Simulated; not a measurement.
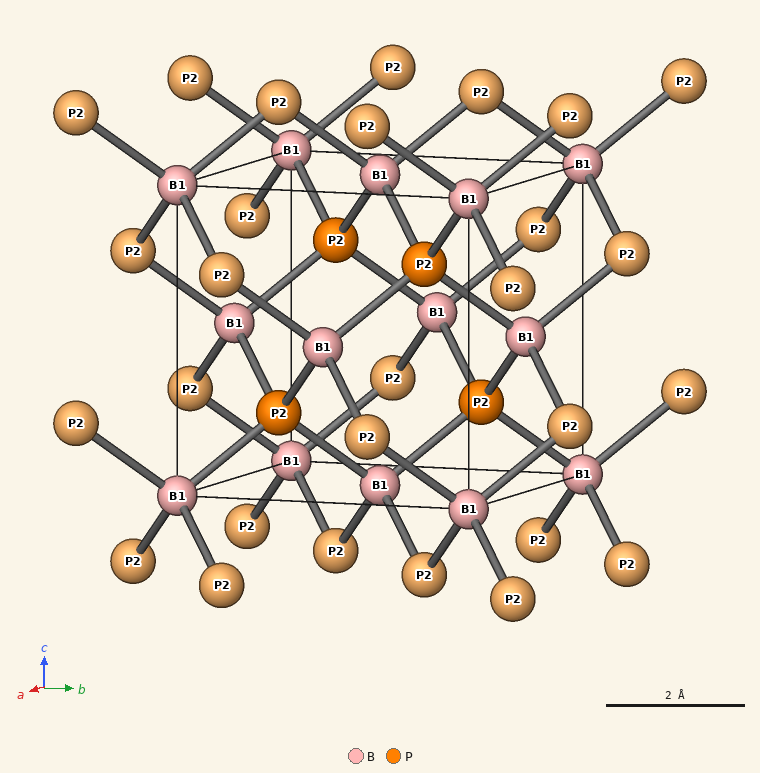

Fig. 1: The structure as given in the input (ball-and-stick view of the cell 4 times as large as that of the calculation, set on its symmetry axes, seen slightly off an axis; neighbours outside the cell are drawn fainter; atoms are numbered from 1 in the order of the input). Near neighbours in the crystal (not all of them lie inside the picture): B has 4 P at 1.97 Å; P has 4 B at 1.97 Å.

Single-point calculation, with input and output: BP (charge −0.5)

BP (F-43m, 2 atoms in the cell, total charge −0.5), computed with DFT r2SCAN, scalar-relativistic, plane waves, PAW, no spin polarisation.

The structure derives from an entry of the Crystallography Open Database. Figures and captions count atoms from 1; the log counts them from 0 in places.

## Input file
```yaml
crystal:
  lattice:
    - [0.0, 2.269, 2.269]
    - [2.269, 0.0, 2.269]
    - [2.269, 2.269, 0.0]
  atoms:
    - { symbol: B, position: [0.0, 0.0, 0.0] }
    - { symbol: P, position: [0.25, 0.25, 0.25] }
total_charge: -0.5
basis:
  ecutwfc: 500
  fft_grid_basis: typed
kpoints:
  mp_grid: { grid: [12, 12, 12] }
hamiltonian:
  xc: r2scan
  pseudopotentials: { kind: paw }
scf:
  occupations: { method: gaussian, width: 0.05 }
output:
  forces: true
  stress: true
  eigenvalues: true
  bader: true
  write_density: true
  volumetric_format: npy
```

Run on 1 thread of Arm Neoverse N1, 98 GiB of memory available, shared host.

Launched with:
```bash
dft run input.yaml --threads 1 --pin off --max-ram 2560MiB --backend cpu --events-out ev --progress --plain --runs-dir out
```

## The program's output
```
Engine: dft, aarch64-unknown-linux-gnu
Pseudopotentials: kind: paw
Pseudopotential: B, paw, valence charge 3, recommended cutoff 500 eV (meta_gga), B.paw
Pseudopotential: P, paw, valence charge 5, recommended cutoff 500 eV (meta_gga), P.paw
Functional definition: r2SCAN
  parameter k0 = 0.174
  parameter k1 = 0.065
  parameter a1 = 4.9479
  exchange = r2scan_x(k0 = k0, k1 = k1, a1 = a1)
  correlation = r2scan_c
Crystal: 2 atoms, lattice volume = 23.363 Å³
Basis set: ecut = 500 eV, 609 PW (Γ), exchange–correlation on 96×96×96 points (64 copies of the dense FFT grid, shifted against one another)
Bands: 9, of which v1, the nominal top of the filled ones, is band 4 counted from 1 (3 counted from 0)
Symmetry: 24 space group operations
Space group: F-43m (ITA 216), of the structure as read, at distance tolerance 2.9e-5 Å
k-points: 72 of 1728 (time reversal used)
Non-local potential: B, projectors of the file, l = 0: 2, l = 1: 2, l = 2: 1
Non-local potential: P, projectors of the file, l = 0: 2, l = 1: 2, l = 2: 2
PAW form: soft (Blöchl's): semilocal exchange-correlation on the pseudo side does not see the compensation charge
PAW frozen core: B, regenerated for the run's functional (the file was generated under x = pbe(κ = 0.804, μ = 0.2195149727645171), c = pbe(β = 0.06672455060314922))
PAW frozen core: P, regenerated for the run's functional (the file was generated under x = pbe(κ = 0.804, μ = 0.2195149727645171), c = pbe(β = 0.06672455060314922))
PAW one-centre angular grid: B, 302 points (default); XC on 160 Gauss nodes
PAW one-centre angular grid: P, 302 points (default); XC on 160 Gauss nodes
Initial density: superposition of atomic densities (neutral atoms scaled as one to the charged cell's electrons: chi_scale 0, normalization atom), corrected by the library's trained network
Initial wavefunctions: pseudopotential atomic-orbital guess
Functional: x = r2scan, c = r2scan; τ floored in thin density (d = 2e-4 eV/Å³)
SCF iter   1: F=—  HF=-910.955146 eV  |F-HF|=—  |Δ(HF+E_count)|=         —  Δρ=2.00e-2  dr2=1.26e-1  dr2_τ=1.48e-1  ethr=1.77e-3  ⟨swp⟩=6.1  Hψ=5752  notcnv=0
preconditioner: auto → none  [metal: Δε(μ)=0.043 eV  Ē_g=14.476 eV  σ=0.050 eV  W_gap=0.45  n_scr=0 (ndim 8)  ℏωp=22.4 eV  f_vac=0.000  D(μ)=0.82/eV (n_scr^D=8)]
SCF iter   2: F=—  HF=-910.951805 eV  |F-HF|=—  |Δ(HF+E_count)|=   3.34e-3  Δρ=7.01e-3  dr2=1.51e-2  dr2_τ=2.49e-4  ethr=1.48e-3  ⟨swp⟩=2.0  Hψ=1511  notcnv=0  defer=49
SCF iter   3: F=—  HF=-910.948929 eV  |F-HF|=—  |Δ(HF+E_count)|=   2.88e-3  Δρ=1.10e-3  dr2=3.74e-4  dr2_τ=4.30e-5  ethr=1.77e-4  ⟨swp⟩=3.0  Hψ=1203  notcnv=0  defer=49
SCF iter   4: F=—  HF=-910.948832 eV  |F-HF|=—  |Δ(HF+E_count)|=   9.70e-5  Δρ=2.76e-4  dr2=1.02e-5  dr2_τ=5.11e-7  ethr=4.40e-6  ⟨swp⟩=2.7  Hψ=894  notcnv=0  defer=49
SCF iter   5: F=—  HF=-910.948840 eV  |F-HF|=—  |Δ(HF+E_count)|=   7.96e-6  Δρ=5.64e-5  dr2=6.27e-7  dr2_τ=4.43e-8  ethr=1.20e-7  ⟨swp⟩=2.0  Hψ=912  notcnv=0  defer=49
SCF iter   6: F=-910.948841 eV  HF=-910.948841 eV  |F-HF|=2.19e-8  |Δ(HF+E_count)|=   3.26e-7  Δρ=1.91e-5  dr2=5.61e-8  dr2_τ=2.04e-9  ethr=1.18e-9  ⟨swp⟩=9.3  Hψ=3847  notcnv=0
SCF 1 converged in 6 iterations: F = -910.948841 eV  dr2 = 5.61e-8
  greatest PAW one-centre occupation: 0.783 electrons in one spin orbital (limit 2), on the P atom at site 1 (counted from 0), in its partial waves of l = 0
SCF converged after 6 iterations
Free energy (F): -910.948841 eV
Harris-Foulkes:  -910.948841 eV  (|F-HF|=2.19e-8)
Internal energy: -910.947988 eV  (E = F + TS)
E sigma→0 (E₀):  -910.948414 eV
Entropy (-TS):   -0.000853 eV (-0.426 meV/atom)
Fermi energy:    11.864343 eV
--- Per-component energies (eV) ---
  E_band       = 22.908959
  E_kinetic    = 130.661519
  E_local      = -66.089966  (includes V_loc(G=0)·N_el)
  E_nonlocal   = 45.627244
  E_hartree    = 17.057123
  E_xc         = -96.463726
  E_vxc        = -115.969769  (∫ρ·V_xc dr)
  E_paw        = -656.139379  (= ΣΔE_a)
  E_vpaw       = -10.864657  (= ΣTr[D̂ρ^β])
  E_aug_tail   = -0.000001  (compensation charges beyond the density's cutoff)
  E_vtau       = 5.431519  (kinetic-family band-sum trace: ∫τ·v_τ [+ j·A + Jᵃ·Aᵃ] dr)
  E_ewald      = -285.491518
  E_core_change = -0.109284  (= ΣΔE_core)
  E_smearing   = -0.000853  (= −TS)
  E_closure    = 0.000000  (closes the sum)
  E_deformation_potential = -8.121089  (in the stress; not in F)
  Σ components = -910.948841   (vs F -910.948841, Δ=0.00e0)
--- Forces (eV/Å), atoms counted from 1 ---
  atom   1  B      0.00000000    -0.00000000     0.00000000
  atom   2  P      0.00000000     0.00000000    -0.00000000
  max |Σ_I F_I| component: 3.05e-16 eV/Å
--- Stress (GPa, compression-positive) ---
      -10.923289      -0.000000      -0.000000
        0.000000     -10.923289       0.000000
       -0.000000       0.000000     -10.923289
  P = ⅓ Tr σ = -10.9233 GPa (-109.233 kbar)
--- Band table (eV; the first three rows and the last of 72) ---
  k-point 0: bands = ["-7.3037", "9.0611", "9.0611", "9.0611", "12.5801", "12.5801", "12.5801", "16.9808", "21.2487"]
  k-point 1: bands = ["-7.1713", "8.0258", "8.8283", "8.8283", "12.9003", "12.9003", "12.9854", "17.3630", "20.9802"]
  k-point 2: bands = ["-6.7773", "6.0255", "8.3410", "8.3410", "13.3035", "13.5538", "13.5538", "18.3296", "20.3165"]
  k-point 71: bands = ["-1.7943", "0.3840", "3.0166", "3.2289", "14.6835", "16.0927", "16.7764", "16.8582", "22.6477"]
--- Bader charges: 2 sites ---
  site symbol  charge [e]  shift [e]
     0      B      0.2923     0.0016
     1      P     -0.7923     0.0016
  estimated error of the sums over rays = 3.0e-4 e
```

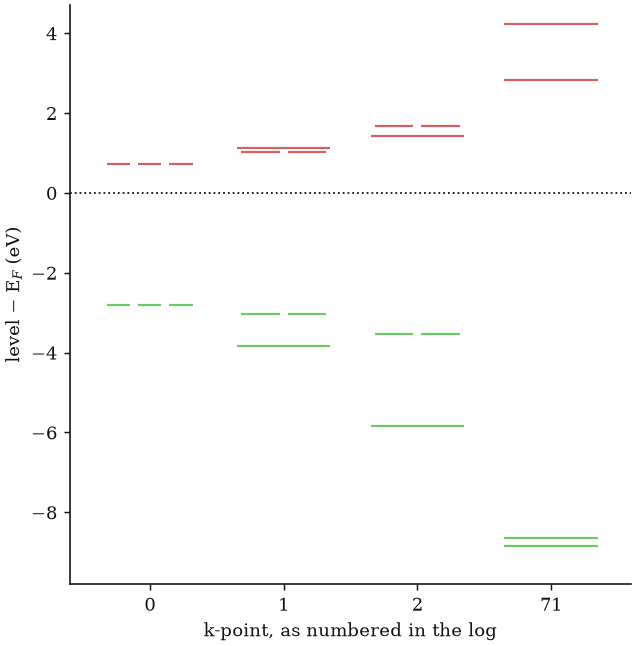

Fig. 2: Kohn–Sham levels near the Fermi level (dotted) at the few k-points that the log prints; levels within 0.02 eV of each other stand side by side. The system is metallic on the full mesh.

## Summary

```json
{"quantity": "outcome", "value": "converged"}
{"quantity": "space group (tolerance 0.01 Å)", "value": "F-43m (216)"}
{"quantity": "electrons treated", "value": "8.500"}
{"quantity": "free energy", "value": "−910.9488 eV"}
{"quantity": "Fermi energy", "value": "11.864 eV"}
{"quantity": "gap on the k-point mesh", "value": "none (metallic)"}
{"quantity": "pressure", "value": "−10.92 GPa"}
{"quantity": "largest force (length of the vector)", "value": "under 0.001 eV/Å"}
{"quantity": "wall time", "value": "36 s"}
{"quantity": "peak memory", "value": "0.34 GiB"}
```
